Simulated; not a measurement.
# InNi2SbO6 (R3): seeking the equilibrium cell, part 2 of 4

Aim: the volume at which the pressure of InNi2SbO6 (R3) vanishes.

DFT r²SCAN, scalar-relativistic, plane waves, PAW. Earlier steps stand in the parts before.

## (3) Another level, run 2

Input file input.yaml:

```yaml
crystal:
  lattice:
    - [2.6376899143, 1.5228709821, 4.7331622646]
    - [-2.6376899143, 1.5228709821, 4.7331622646]
    - [0.0, -3.0457419641, 4.7331622646]
  atoms:
    - { symbol: In, position: [0.2060687729, 0.2060687729, 0.2060687729] }
    - { symbol: Ni, position: [1.000509237, 1.000509237, 1.000509237], spin: 2.0 }
    - { symbol: Ni, position: [0.4949492595, 0.4949492595, 0.4949492595], spin: 2.0 }
    - { symbol: Sb, position: [0.6965916094, 0.6965916094, 0.6965916094] }
    - { symbol: O, position: [0.7828637266, 0.0900432818, 0.4079239112] }
    - { symbol: O, position: [0.0900432818, 0.4079239112, 0.7828637266] }
    - { symbol: O, position: [0.4079239112, 0.7828637266, 0.0900432818] }
    - { symbol: O, position: [0.2968616992, 0.8799682227, 0.6206186096] }
    - { symbol: O, position: [0.8799682227, 0.6206186096, 0.2968616992] }
    - { symbol: O, position: [0.6206186096, 0.2968616992, 0.8799682227] }
basis:
  ecutwfc: 500
  ecutrho_ratio: 4
kpoints:
  mp_grid: { grid: [6, 6, 6] }
hamiltonian:
  xc: r2scan
scf:
  occupations: { method: gaussian, width: 0.05 }
output:
  forces: true
  stress: true
  eigenvalues: true
  populations: true
magnetization:
  spin_polarized: true
relax:
  f_tol: 0.02
  max_steps: 40
  cell: { stress_tol: 0.2, fix: [volume] }
```

Run with:

```console
$ dft run input.yaml --threads 8 --pin off --max-ram 22528MiB --backend cpu --events-out ev --progress --plain --runs-dir out
```

Standard output:

```text
Warning: RAYON_NUM_THREADS=8 ignored (pool sized by the plan → 8); use --threads N
Engine: dft, x86_64-unknown-linux-gnu
Pseudopotentials: kind: paw
Pseudopotential: In, paw, valence charge 13, recommended cutoff 500 eV (meta_gga), In.paw
Pseudopotential: Ni, paw, valence charge 18, recommended cutoff 500 eV (meta_gga), Ni.paw
Pseudopotential: Sb, paw, valence charge 15, recommended cutoff 500 eV (meta_gga), Sb.paw
Pseudopotential: O, paw, valence charge 6, recommended cutoff 500 eV (meta_gga), O.paw
Functional definition: r2SCAN
  parameter k0 = 0.174
  parameter k1 = 0.065
  parameter a1 = 4.9479
  exchange = r2scan_x(k0 = k0, k1 = k1, a1 = a1)
  correlation = r2scan_c
Crystal: 10 atoms, lattice volume = 114.075 Å³
Basis set: ecut = 500 eV, 2897 PW (Γ), exchange–correlation on 180×180×180 points (64 copies of the dense FFT grid, shifted against one another)
Bands: 63, of which v1, the nominal top of the filled ones, is band 50 counted from 1 (49 counted from 0)
Symmetry: 3 space group operations
Space group: R3 (ITA 146), of the structure as read, at distance tolerance 4.8e-5 Å
Magnetic group: BNS 146.10 (UNI 1240), of the structure as read, at distance tolerance 4.8e-5 Å
k-points: 40 of 216 (time reversal used)
Non-local potential: In, projectors of the file, l = 0: 2, l = 1: 2, l = 2: 2, l = 3: 2
Non-local potential: Ni, projectors of the file, l = 0: 3, l = 1: 2, l = 2: 3, l = 3: 1
Non-local potential: Sb, projectors of the file, l = 0: 2, l = 1: 2, l = 2: 2, l = 3: 2
Non-local potential: O, projectors of the file, l = 0: 2, l = 1: 2, l = 2: 1
PAW form: soft (Blöchl's): semilocal exchange-correlation on the pseudo side does not see the compensation charge
PAW frozen core: In, regenerated for the run's functional (the file was generated under x = pbe(κ = 0.804, μ = 0.2195149727645171), c = pbe(β = 0.06672455060314922))
PAW frozen core: Ni, regenerated for the run's functional (the file was generated under x = pbe(κ = 0.804, μ = 0.2195149727645171), c = pbe(β = 0.06672455060314922))
PAW frozen core: Sb, regenerated for the run's functional (the file was generated under x = pbe(κ = 0.804, μ = 0.2195149727645171), c = pbe(β = 0.06672455060314922))
PAW frozen core: O, regenerated for the run's functional (the file was generated under x = pbe(κ = 0.804, μ = 0.2195149727645171), c = pbe(β = 0.06672455060314922))
PAW one-centre angular grid: In, 590 points (default); XC on 289 of its mesh's 2783 points in the sphere
PAW one-centre angular grid: Ni, 590 points (default); XC on 160 Gauss nodes
PAW one-centre angular grid: Sb, 590 points (default); XC on 160 Gauss nodes
PAW one-centre angular grid: O, 302 points (default); XC on 160 Gauss nodes
Initial density: superposition of atomic densities (chi_scale 0.1, normalization cell, long waves kept (reshape's long-wave potential 0.03 eV rms))
Starting moments: Σ|m| = 4 μB on 2 of 10 sites
Initial wavefunctions: pseudopotential atomic-orbital guess
Functional: x = r2scan, c = r2scan; τ floored in thin density (d = 2e-4 eV/Å³)
SCF iter   1: F=—  HF=-27211.013649 eV  |F-HF|=—  |Δ(HF+E_count)|=         —  Δρ=1.13e-1 (↑6.56e-2 ↓1.13e-1)  dr2=2.54e1  dr2_τ=1.04e-1  dr2_m=1.27e0  M=4.000 μB ∫|m|=4.003 μB  β_m=1.00  ethr=3.10e-3  ⟨swp⟩=6.0  Hψ=18428  notcnv=0  defer=12
Mixer restart at iter 1: flushing history
preconditioner: auto → Resta (q_TF=auto, 2.669 Å⁻¹)  ε∞=4.4  [insulator: Δε(μ)=0.209 eV  Ē_g=17.311 eV  σ=0.050 eV  W_gap=1.00  n_scr=34 (ndim 8)  ℏωp=31.9 eV  f_vac=0.004  D(μ)=0.00/eV (n_scr^D=0)  ε∞_Penn≈4.4]
spin=Collinear: Resta preconditioning applied to the charge; magnetization (m = ρ↑ − ρ↓) channel mixes plain (no charge-response kernel on spin).
SCF iter   2: F=—  HF=-27210.649015 eV  |F-HF|=—  |Δ(HF+E_count)|=   3.65e-1  Δρ=4.27e-2 (↑4.27e-2 ↓3.69e-2)  dr2=4.66e0  dr2_τ=4.70e-2  dr2_m=3.01e-1  M=4.000 μB ∫|m|=4.150 μB  β_m=1.00  ethr=3.10e-3  ⟨swp⟩=3.4  Hψ=10649  notcnv=0  defer=645  κ⁻¹=1.0e0(r=1)
SCF iter   3: F=—  HF=-27211.391840 eV  |F-HF|=—  |Δ(HF+E_count)|=   7.43e-1  Δρ=2.27e-2 (↑2.22e-2 ↓2.27e-2)  dr2=1.56e0  dr2_τ=1.35e-2  dr2_m=8.07e-3  M=4.000 μB ∫|m|=4.174 μB  β_m=1.00  ethr=3.10e-3  ⟨swp⟩=2.2  Hψ=10296  notcnv=0  defer=606  κ⁻¹=7.8e-2(r=2)
SCF iter   4: F=—  HF=-27211.932737 eV  |F-HF|=—  |Δ(HF+E_count)|=   5.41e-1  Δρ=1.23e-2 (↑1.23e-2 ↓1.05e-2)  dr2=3.33e-1  dr2_τ=4.19e-3  dr2_m=6.50e-3  M=4.000 μB ∫|m|=4.154 μB  β_m=1.00  ethr=1.56e-3  ⟨swp⟩=3.2  Hψ=8671  notcnv=0  defer=606  κ⁻¹=1.1e-2(r=3)
SCF iter   5: F=—  HF=-27212.129986 eV  |F-HF|=—  |Δ(HF+E_count)|=   1.97e-1  Δρ=5.50e-3 (↑4.38e-3 ↓5.50e-3)  dr2=4.83e-2  dr2_τ=6.62e-4  dr2_m=1.06e-3  M=4.000 μB ∫|m|=4.134 μB  β_m=1.00  ethr=3.33e-4  ⟨swp⟩=2.7  Hψ=10288  notcnv=0  defer=596  κ⁻¹=6.5e-4(r=4)
SCF iter   6: F=—  HF=-27212.163088 eV  |F-HF|=—  |Δ(HF+E_count)|=         —  Δρ=4.07e-3 (↑1.72e-3 ↓4.07e-3)  dr2=2.51e-2  dr2_τ=1.92e-4  dr2_m=2.55e-3  M=4.000 μB ∫|m|=4.128 μB  β_m=1.00  ethr=4.83e-5  ⟨swp⟩=2.3  Hψ=7879  notcnv=0  defer=595
Mixer restart at iter 6: flushing history
SCF iter   7: F=—  HF=-27212.167830 eV  |F-HF|=—  |Δ(HF+E_count)|=   4.74e-3  Δρ=2.03e-3 (↑1.77e-3 ↓2.03e-3)  dr2=1.23e-2  dr2_τ=8.94e-5  dr2_m=3.86e-5  M=4.000 μB ∫|m|=4.126 μB  β_m=1.00  ethr=2.51e-5  ⟨swp⟩=1.5  Hψ=5220  notcnv=0  defer=595  κ⁻¹=1.0e0(r=1)
SCF iter   8: F=—  HF=-27212.173111 eV  |F-HF|=—  |Δ(HF+E_count)|=   5.28e-3  Δρ=9.03e-4 (↑9.03e-4 ↓8.56e-4)  dr2=2.35e-3  dr2_τ=3.14e-5  dr2_m=1.51e-5  M=4.000 μB ∫|m|=4.123 μB  β_m=1.00  ethr=1.23e-5  ⟨swp⟩=1.6  Hψ=5506  notcnv=0  defer=595  κ⁻¹=1.1e-1(r=2)
SCF iter   9: F=—  HF=-27212.175246 eV  |F-HF|=—  |Δ(HF+E_count)|=   2.13e-3  Δρ=4.91e-4 (↑4.27e-4 ↓4.91e-4)  dr2=5.82e-4  dr2_τ=9.32e-6  dr2_m=2.33e-6  M=4.000 μB ∫|m|=4.123 μB  β_m=1.00  ethr=2.35e-6  ⟨swp⟩=2.7  Hψ=8626  notcnv=0  defer=595  κ⁻¹=1.1e-2(r=3)
SCF iter  10: F=—  HF=-27212.176096 eV  |F-HF|=—  |Δ(HF+E_count)|=   8.50e-4  Δρ=1.90e-4 (↑1.67e-4 ↓1.90e-4)  dr2=7.58e-5  dr2_τ=7.67e-7  dr2_m=9.88e-7  M=4.000 μB ∫|m|=4.124 μB  β_m=1.00  ethr=5.82e-7  ⟨swp⟩=2.0  Hψ=8254  notcnv=0  defer=595  κ⁻¹=6.8e-4(r=4)
SCF iter  11: F=—  HF=-27212.176124 eV  |F-HF|=—  |Δ(HF+E_count)|=   2.78e-5  Δρ=1.49e-4 (↑1.20e-4 ↓1.49e-4)  dr2=4.56e-5  dr2_τ=3.79e-7  dr2_m=3.45e-7  M=4.000 μB ∫|m|=4.124 μB  β_m=1.00  ethr=7.58e-8  ⟨swp⟩=1.0  Hψ=5040  notcnv=0  defer=595  κ⁻¹=3.2e-4(r=5)
SCF iter  12: F=—  HF=-27212.176162 eV  |F-HF|=—  |Δ(HF+E_count)|=   3.77e-5  Δρ=7.51e-5 (↑5.29e-5 ↓7.51e-5)  dr2=5.93e-6  dr2_τ=5.48e-8  dr2_m=2.51e-7  M=4.000 μB ∫|m|=4.124 μB  β_m=1.00  ethr=4.56e-8  ⟨swp⟩=2.0  Hψ=8462  notcnv=0  defer=595  κ⁻¹=6.5e-5(r=6)
SCF iter  13: F=—  HF=-27219.717135 eV  |F-HF|=—  |Δ(HF+E_count)|=         —  Δρ=1.70e-1 (↑1.70e-1 ↓1.64e-1)  dr2=2.71e-2  dr2_τ=1.56e-1  dr2_m=2.91e1  M=0.000 μB ∫|m|=3.643 μB  β_m=1.00  ethr=5.93e-9  ⟨swp⟩=2.4  Hψ=9065  notcnv=0  defer=595
Mixer restart at iter 13: flushing history
SCF iter  14: F=—  HF=-27212.381540 eV  |F-HF|=—  |Δ(HF+E_count)|=    7.34e0  Δρ=1.87e-2 (↑4.88e-3 ↓1.87e-2)  dr2=3.20e-1  dr2_τ=1.19e-3  dr2_m=6.88e-2  M=0.000 μB ∫|m|=3.672 μB  β_m=0.30  ethr=5.00e-5  ⟨swp⟩=4.8  Hψ=14864  notcnv=0  defer=595
SCF iter  15: F=—  HF=-27212.260165 eV  |F-HF|=—  |Δ(HF+E_count)|=   1.21e-1  Δρ=8.18e-3 (↑5.97e-3 ↓8.18e-3)  dr2=4.85e-3  dr2_τ=8.91e-4  dr2_m=5.19e-2  M=0.000 μB ∫|m|=3.705 μB  β_m=0.30  ethr=5.00e-5  ⟨swp⟩=2.5  Hψ=10244  notcnv=0  defer=714  κ⁻¹=1.0e0(r=1)
SCF iter  16: F=—  HF=-27212.264040 eV  |F-HF|=—  |Δ(HF+E_count)|=   3.87e-3  Δρ=5.34e-3 (↑5.34e-3 ↓5.32e-3)  dr2=2.43e-4  dr2_τ=1.83e-4  dr2_m=2.96e-2  M=0.000 μB ∫|m|=3.718 μB  β_m=0.30  ethr=4.85e-6  ⟨swp⟩=2.0  Hψ=9660  notcnv=0  defer=714  κ⁻¹=1.5e-2(r=2)
SCF iter  17: F=—  HF=-27212.269361 eV  |F-HF|=—  |Δ(HF+E_count)|=   5.32e-3  Δρ=1.50e-3 (↑1.50e-3 ↓1.01e-3)  dr2=5.07e-4  dr2_τ=1.69e-5  dr2_m=1.58e-3  M=0.000 μB ∫|m|=3.743 μB  β_m=0.30  ethr=2.43e-7  ⟨swp⟩=3.0  Hψ=11734  notcnv=0  defer=714  κ⁻¹=3.2e-3(r=3)
SCF iter  18: F=—  HF=-27212.269947 eV  |F-HF|=—  |Δ(HF+E_count)|=   5.87e-4  Δρ=2.90e-4 (↑2.04e-4 ↓2.90e-4)  dr2=1.28e-4  dr2_τ=1.43e-6  dr2_m=3.90e-5  M=0.000 μB ∫|m|=3.750 μB  β_m=0.30  ethr=2.43e-7  ⟨swp⟩=2.1  Hψ=9013  notcnv=0  defer=714  κ⁻¹=1.4e-4(r=4)
SCF iter  19: F=—  HF=-27212.269904 eV  |F-HF|=—  |Δ(HF+E_count)|=   4.36e-5  Δρ=1.65e-4 (↑1.17e-4 ↓1.65e-4)  dr2=3.02e-5  dr2_τ=4.76e-7  dr2_m=1.41e-5  M=0.000 μB ∫|m|=3.751 μB  β_m=0.30  ethr=1.28e-7  ⟨swp⟩=2.0  Hψ=7063  notcnv=0  defer=714  κ⁻¹=3.5e-5(r=5)
SCF iter  20: F=—  HF=-27212.269903 eV  |F-HF|=—  |Δ(HF+E_count)|=   4.92e-7  Δρ=8.29e-5 (↑8.29e-5 ↓7.57e-5)  dr2=1.07e-5  dr2_τ=8.99e-8  dr2_m=2.07e-6  M=0.000 μB ∫|m|=3.751 μB  β_m=0.30  ethr=3.02e-8  ⟨swp⟩=2.0  Hψ=9000  notcnv=0  defer=714  κ⁻¹=5.5e-7(r=6)
SCF iter  21: F=—  HF=-27212.269917 eV  |F-HF|=—  |Δ(HF+E_count)|=   1.36e-5  Δρ=4.72e-5 (↑4.22e-5 ↓4.72e-5)  dr2=2.56e-6  dr2_τ=2.90e-8  dr2_m=1.09e-6  M=0.000 μB ∫|m|=3.751 μB  β_m=0.30  ethr=1.07e-8  ⟨swp⟩=2.0  Hψ=9000  notcnv=0  defer=714  κ⁻¹=2.9e-7(r=7)
SCF iter  22: F=—  HF=-27212.269917 eV  |F-HF|=—  |Δ(HF+E_count)|=   4.47e-7  Δρ=3.67e-5 (↑1.83e-5 ↓3.67e-5)  dr2=4.03e-7  dr2_τ=1.33e-8  dr2_m=4.12e-7  M=0.000 μB ∫|m|=3.751 μB  β_m=0.30  ethr=2.56e-9  ⟨swp⟩=2.0  Hψ=9000  notcnv=0  defer=714  κ⁻¹=1.5e-7(r=8)
SCF iter  23: F=—  HF=-27212.269920 eV  |F-HF|=—  |Δ(HF+E_count)|=   2.61e-6  Δρ=1.94e-5 (↑3.66e-6 ↓1.94e-5)  dr2=7.37e-8  dr2_τ=2.49e-9  dr2_m=9.68e-8  M=0.000 μB ∫|m|=3.751 μB  β_m=0.30  ethr=4.03e-10  ⟨swp⟩=2.0  Hψ=9040  notcnv=0  defer=714  κ⁻¹=3.6e-7(r=8)
SCF iter  24: F=—  HF=-27212.269920 eV  |F-HF|=—  |Δ(HF+E_count)|=   4.23e-7  Δρ=1.37e-5 (↑7.89e-6 ↓1.37e-5)  dr2=1.17e-7  dr2_τ=1.60e-9  dr2_m=6.04e-8  M=0.000 μB ∫|m|=3.751 μB  β_m=0.30  ethr=7.37e-11  ⟨swp⟩=2.0  Hψ=9040  notcnv=0  defer=714  κ⁻¹=1.9e-7(r=8)
SCF iter  25: F=—  HF=-27212.269921 eV  |F-HF|=—  |Δ(HF+E_count)|=   3.32e-7  Δρ=3.88e-6 (↑2.44e-6 ↓3.88e-6)  dr2=1.52e-8  dr2_τ=1.31e-10  dr2_m=3.49e-9  M=0.000 μB ∫|m|=3.751 μB  β_m=0.30  ethr=7.37e-11  ⟨swp⟩=2.0  Hψ=9040  notcnv=0  defer=714  κ⁻¹=7.6e-7(r=8)
SCF iter  26: F=-27212.269921 eV  HF=-27212.269921 eV  |F-HF|=4.27e-9  |Δ(HF+E_count)|=   6.05e-9  Δρ=2.94e-6 (↑2.10e-6 ↓2.94e-6)  dr2=1.25e-8  dr2_τ=9.16e-11  dr2_m=1.79e-9  M=0.000 μB ∫|m|=3.751 μB  ethr=1.52e-11  ⟨swp⟩=10.1  Hψ=24068  notcnv=0
WARN: the starting moments were not kept: 1 of 2 ended reversed and 1 kept their direction, counting a site from 0.1 μB. The largest reversed, site 2 (counted from 0, in the order of the report's site_moments_mub), started with +2.0 μB and closes at -1.6e0 μB in its sphere. The net magnetisation is 0.0e0 μB in size, at most 0.1 of the 4 μB that the starting moments add up to as vectors. The SCF closed on another magnetic arrangement than the starting moments describe; that does not show which of the two is lower. To try another start: change the starting moments (crystal.atoms[].spin, magnetization.per_species, magnetization.initial_magnetization, or on a non-collinear deck that types none of these the spinor_matrix: blocks that start its atoms; where the total moment is fixed, keep their sum and leave initial_magnetization as it is; typed ones take the place of any that the run laid by itself, positive ones on a crystal's lanthanoids without a Hubbard term where scf.initial_density.shell_occupations: [] is typed); see also scf.mixing.spin_hold.
SCF 1 converged in 26 iterations: F = -27212.269921 eV  dr2 = 1.25e-8
relax step   1: F+E_penalty+E_count = -27212.26992071 eV  Δ(F+E_penalty+E_count) = +0.000e0 eV  max|allowed force component| = 4.147e-1 eV/Å  Δτ_max = 0.0000 Å  P = -6.898 GPa  Ω = 114.075 Å³  fix = [volume]  reactions: volume -6.898 GPa  (26 SCF iters, dr2 threshold 1.00e-7 eV, accepted)
[... 19 lines left out ...]
relax step   2: F+E_penalty+E_count = -27212.30563429 eV  Δ(F+E_penalty+E_count) = -3.571e-2 eV  max|allowed force component| = 1.702e-1 eV/Å  Δτ_max = 0.0214 Å  P = -6.172 GPa  Ω = 114.075 Å³  energy of the carried Pulay correction = +6.559e-17 eV  fix = [volume]  reactions: volume -6.172 GPa  (10 SCF iters, dr2 threshold 1.00e-6 eV, accepted)
[... 15 lines left out ...]
relax step   3: F+E_penalty+E_count = -27212.31356895 eV  Δ(F+E_penalty+E_count) = -7.935e-3 eV  max|allowed force component| = 6.565e-2 eV/Å  Δτ_max = 0.0211 Å  P = -5.706 GPa  Ω = 114.075 Å³  energy of the carried Pulay correction = +3.116e-15 eV  fix = [volume]  reactions: volume -5.706 GPa  (10 SCF iters, dr2 threshold 1.00e-6 eV, accepted)
[... 11 lines left out ...]
relax step   4: F+E_penalty+E_count = -27212.31464834 eV  Δ(F+E_penalty+E_count) = -1.079e-3 eV  max|allowed force component| = 3.326e-2 eV/Å  Δτ_max = 0.0043 Å  P = -5.719 GPa  Ω = 114.075 Å³  fix = [volume]  reactions: volume -5.719 GPa  (6 SCF iters, dr2 threshold 3.16e-7 eV, accepted)
[... 12 lines left out ...]
relax step   5: F+E_penalty+E_count = -27212.31475833 eV  Δ(F+E_penalty+E_count) = -1.100e-4 eV  max|allowed force component| = 1.495e-2 eV/Å  Δτ_max = 0.0012 Å  P = -5.740 GPa  Ω = 114.075 Å³  energy of the carried Pulay correction = +3.280e-17 eV  fix = [volume]  reactions: volume -5.740 GPa  (7 SCF iters, dr2 threshold 6.91e-8 eV, accepted)
[... 14 lines left out ...]
relax step   6: F+E_penalty+E_count = -27212.31475988 eV  Δ(F+E_penalty+E_count) = -1.547e-6 eV  max|allowed force component| = 1.484e-2 eV/Å  Δτ_max = 0.0000 Å  P = -5.739 GPa  Ω = 114.075 Å³  fix = [volume]  reactions: volume -5.739 GPa  stress off target by 2.13e-2 GPa on what of the cell is left free  SCF on the basis re-selected at this cell (its energy is not comparable with the rows above)  (8 SCF iters)
basis re-selected at this cell: Δ(F+E_penalty+E_count) = -1.547e-6 eV, ΔP = +0.001 GPa vs the last step (what re-selecting the basis moved, of the pressure what is left beyond the Pulay correction that the steps carried, after the strain that the cell walked since its last selection, with what the two solves' SCF thresholds leave and, on support functions, any second-order correction that the steps lacked; it is no measure of the basis error at this ecutwfc). This SCF's stress stands 2.13e-2 GPa from its target on what of the cell is left free (relax.cell.stress_tol is 2.00e-1 GPa) and its largest allowed force component is 1.48e-2 eV/Å (relax.f_tol is 2.00e-2 eV/Å): within both
SCF converged after 8 iterations
Stability not checked: this state was not tested for a lower state beside it, because the mixer in use, unlike msr1, does not test its closes by its own steps (another_mixer; see scf.mixing.algorithm and scf.lower_state_search)
Magnetization: 0.0000 μB (50.0000 up, 50.0000 down)
Absolute magnetization: 3.7793 μB (∫|ρ↑−ρ↓|, with the PAW one-centre terms)
Spin contamination: 1.9458 ħ² per cell (⟨S²⟩ above its minimum at these occupations)
Per-site moments (μB) at R_I (Å): [(0.0011215744585339484, 0.8766827735686394), (1.6205178678167536, 0.8478042419116226), (-1.6287719248829364, 0.8602925771919597), (-0.0013819974005928048, 0.8226176939754658), (0.007496491449381797, 0.8226176939754664), (0.007496491449381963, 0.8226176939754664), (0.007496491449381646, 0.8226176939754658), (-0.0060519960096141155, 0.8439034846555842), (-0.006051996009614025, 0.8439034846555831), (-0.0060519960096141155, 0.8439034846555845)]
Free energy (F): -27212.314760 eV
Harris-Foulkes:  -27212.314760 eV  (|F-HF|=9.17e-10)
Internal energy: -27212.314760 eV  (E = F + TS)
E sigma→0 (E₀):  -27212.314760 eV
Fermi energy:    10.728470 eV
--- Per-component energies (eV) ---
  E_band       = -1026.475218
  E_kinetic    = 2057.661570
  E_local      = -13143.479407  (includes V_loc(G=0)·N_el)
  E_nonlocal   = 2325.489482
  E_hartree    = 5461.463895
  E_xc         = -917.150315
  E_vxc        = -1061.646551  (∫ρ·V_xc dr)
  E_paw        = -13058.383656  (= ΣΔE_a)
  E_vpaw       = -2196.779650  (= ΣTr[D̂ρ^β])
  E_aug_tail   = 0.006286  (compensation charges beyond the density's cutoff)
  E_vtau       = 69.345388  (kinetic-family band-sum trace: ∫τ·v_τ [+ j·A + Jᵃ·Aᵃ] dr)
  E_ewald      = -9938.602417
  E_core_change = 0.679800  (= ΣΔE_core)
  E_smearing   = -0.000000  (= −TS)
  E_closure    = -0.000000  (closes the sum)
  Σ components = -27212.314760   (vs F -27212.314760, Δ=0.00e0)
--- Forces (eV/Å), atoms counted from 1 ---
  atom   1  In    -0.00000000    -0.00000000    -0.01484396
  atom   2  Ni     0.00000000    -0.00000000    -0.00691705
  atom   3  Ni     0.00000000    -0.00000000    -0.00080012
  atom   4  Sb     0.00000000    -0.00000000    -0.00797809
  atom   5  O     -0.00250547     0.00069873     0.00546061
  atom   6  O      0.00185786     0.00182044     0.00546061
  atom   7  O      0.00064762    -0.00251917     0.00546061
  atom   8  O     -0.00020141    -0.00260074     0.00471666
  atom   9  O     -0.00215160     0.00147479     0.00471666
  atom  10  O      0.00235301     0.00112595     0.00471666
  max |Σ_I F_I| component: 7.40e-6 eV/Å
--- Stress (GPa, compression-positive) ---
       -5.728697      -0.000014      -0.000000
        0.000014      -5.728697      -0.000000
        0.000000      -0.000000      -5.760700
  P = ⅓ Tr σ = -5.7394 GPa (-57.394 kbar)
--- Band table (eV; the first three rows and the last of 80) ---
  k-point 0 ↑: bands = ["-97.6226", "-94.7328", "-56.5428", "-56.5428", "-56.4673", "-53.7719", "-53.7675", "-53.7675", "-20.0068", "-20.0068", "-19.8434", "-19.8192", "-19.8192", "-10.5266", "-8.8290", "-8.7486", "-8.7486", "-8.3518", "-8.3518", "-3.6351", "-3.6168", "-3.6168", "-3.3547", "-3.3547", "0.5635", "3.7406", "3.7406", "4.2647", "4.6714", "5.3226", "5.3226", "5.9648", "6.0629", "6.0629", "6.4220", "7.4328", "7.4328", "7.8211", "7.8211", "7.9242", "8.3253", "8.3253", "8.7796", "8.8728", "8.8728", "9.2238", "9.2238", "9.5640", "10.0334", "10.0334", "11.3661", "13.1694", "13.1694", "15.4403", "17.3080", "18.3884", "18.3884", "18.5107", "20.0047", "20.1538", "20.9607", "20.9607", "21.6594"]
[... 3 lines left out ...]
--- Relaxed structure (5 steps of the walk, 5 accepted, 1 SCFs on fresh bases) ---
  F+E_penalty+E_count = -27212.31475988 eV   max|allowed force component| = 1.484e-2 eV/Å   (the final SCF, on the basis selected at the relaxed cell)
  cell:  # Å, volume = 114.0747 Å³
    - [2.6341863936706806, 1.5208482234981282, 4.745761038459866]
    - [-2.6341863936706806, 1.5208482234981282, 4.745761038459866]
    - [-1.0754378961519523e-19, -3.0416964469461227, 4.745761038475932]
  atoms:
    - { symbol: In, position: [0.20461133396798925, 0.20461133396798925, 0.20461133396798928] }
    - { symbol: Ni, position: [0.999448199009653, 0.999448199009653, 0.9994481990096532] }
    - { symbol: Ni, position: [0.49422055250236047, 0.49422055250236047, 0.4942205525023605] }
    - { symbol: Sb, position: [0.695539336283283, 0.695539336283283, 0.6955393362832831] }
    - { symbol: O, position: [0.7862011387072991, 0.08228890840444147, 0.4134546068250236] }
    - { symbol: O, position: [0.08228890840444153, 0.41345460682502355, 0.7862011387072994] }
    - { symbol: O, position: [0.41345460682502355, 0.7862011387072991, 0.08228890840444153] }
    - { symbol: O, position: [0.3029218378063712, 0.8835522547343997, 0.6141601616591784] }
    - { symbol: O, position: [0.8835522547344, 0.6141601616591787, 0.3029218378063716] }
    - { symbol: O, position: [0.6141601616591783, 0.3029218378063711, 0.8835522547343999] }
--- Löwdin populations: 10 sites ---
  site symbol       q [e]    m [muB]
     0     In     11.8585     0.0025
     1     Ni     16.7497     1.6045
     2     Ni     16.7426    -1.6154
     3     Sb     12.7381    -0.0002
     4      O      6.9079     0.0054
     5      O      6.9079     0.0054
     6      O      6.9079     0.0054
     7      O      6.8977    -0.0023
     8      O      6.8977    -0.0023
     9      O      6.8977    -0.0023
  spilling = 0.004942 (of n_electrons = 100.000000)
```

It took 39 s on 8 threads of AMD EPYC 9R45 (Zen 5), shared host; peak memory 1.6 GiB.

Relaxation path:

```tsv
step	energy from step 1 (meV/atom)	largest force component (eV/Å)	pressure (GPa)	volume (Å³/atom)
1	0.0	0.415	-6.90	11.407
2	-3.6	0.170	-6.17	11.407
3	-4.4	0.066	-5.71	11.407
4	-4.5	0.033	-5.72	11.407
5	-4.5	0.015	-5.74	11.407
6	-4.5	0.015	-5.74	11.407
```

Step 1 is the start. Step 6 repeats the geometry before it on a plane-wave basis chosen anew for the final cell, which leaves the energy as it was.

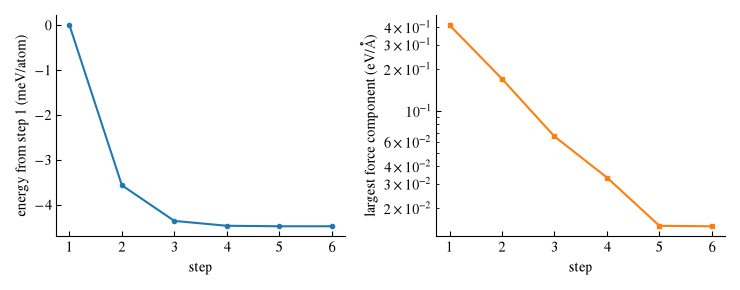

Energy (left) and largest force (right) by step.

This gives: volume 11.407 Å³/atom, pressure -5.74 GPa, gap on the mesh 1.28 eV, moments in the atoms' spheres Ni 1.62, -1.63 μB.

[end of part 2 of 4]
